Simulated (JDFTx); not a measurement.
```
Ti Si
1.0
     4.77902    0.00000    0.00000
     0.00000    8.23503    0.00000
     0.00000    0.00000    8.52580
Ti Si
8 16
Cartesian
  3.5843 2.0588 2.1314
  1.1948 6.1763 2.1314
  1.1948 2.0588 6.3943
  3.5843 6.1763 6.3943
  2.3895 0.0000 0.0000
  0.0000 4.1175 0.0000
  0.0000 0.0000 4.2629
  2.3895 4.1175 4.2629
  1.1948 3.3975 2.1314
  3.5843 7.5150 2.1314
  3.5843 3.3975 6.3943
  1.1948 7.5150 6.3943
  1.1948 0.7200 2.1314
  3.5843 4.8375 2.1314
  3.5843 0.7200 6.3943
  1.1948 4.8375 6.3943
  0.0000 1.3388 0.0000
  2.3895 5.4563 0.0000
  2.3895 1.3388 4.2629
  0.0000 5.4563 4.2629
  2.3895 2.7787 0.0000
  0.0000 6.8963 0.0000
  0.0000 2.7787 4.2629
  2.3895 6.8963 4.2629
```

Space group Fddd; a structure from a database of computed crystals, not necessarily the ambient phase; computed pressure about 2 GPa in this cell.

All numbers below come from Kohn-Sham DFT of a periodic cell, PBE, PseudoDojo-SR-PBE-0.5-standard (JDFTx 1.7.0 (patched build)).

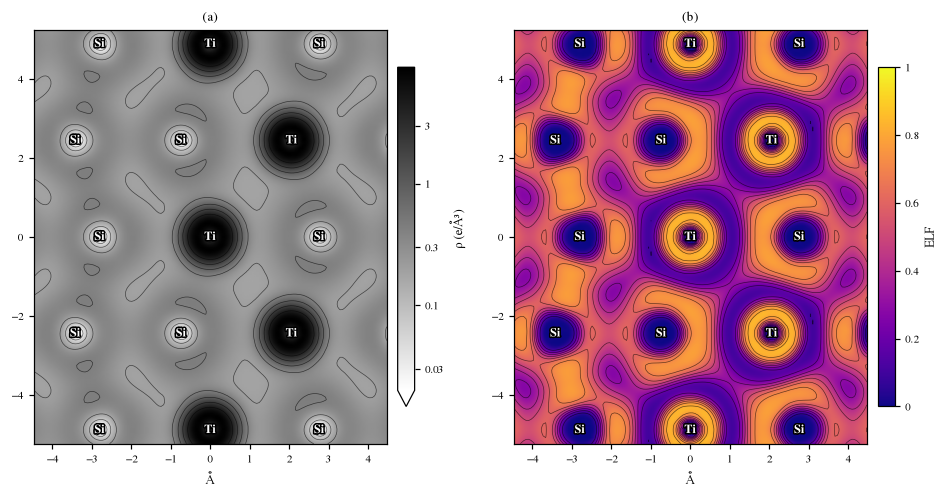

TiSi$_{2}$. (a) valence charge density (pseudo); (b) electron localisation function on the (101) plane of the conventional cell.

Interpret the plot.

Answer.
- The section cuts through Ti and Si sites.
- Si–Si (2.52 Å): ρ at the midpoint is about 0.4 e/Å³; the ELF peaks at about 0.75 between the atoms.
- Ti–Si (2.55 Å): ρ is about 0.33 e/Å³ halfway; the ELF peaks at about 0.75 in the valence shell of Si, 0.9 Å from its nucleus, and is about 0.40 at the midpoint.
- Between the atoms the lowest density in this plane is 0.18 e/Å³.
- The features right at Ti lie inside the core regions, where the map follows smoothed inner orbitals and isn't to be read closely.

Run time: the PBE single point behind this (6 atoms in its input) took 25 min of wall time on one thread of Intel Xeon Platinum 8488C (Sapphire Rapids). Command: `jdftx -c 1 -i TiSi2.in -o TiSi2.out`. The host was shared with other jobs, which can slow a run.
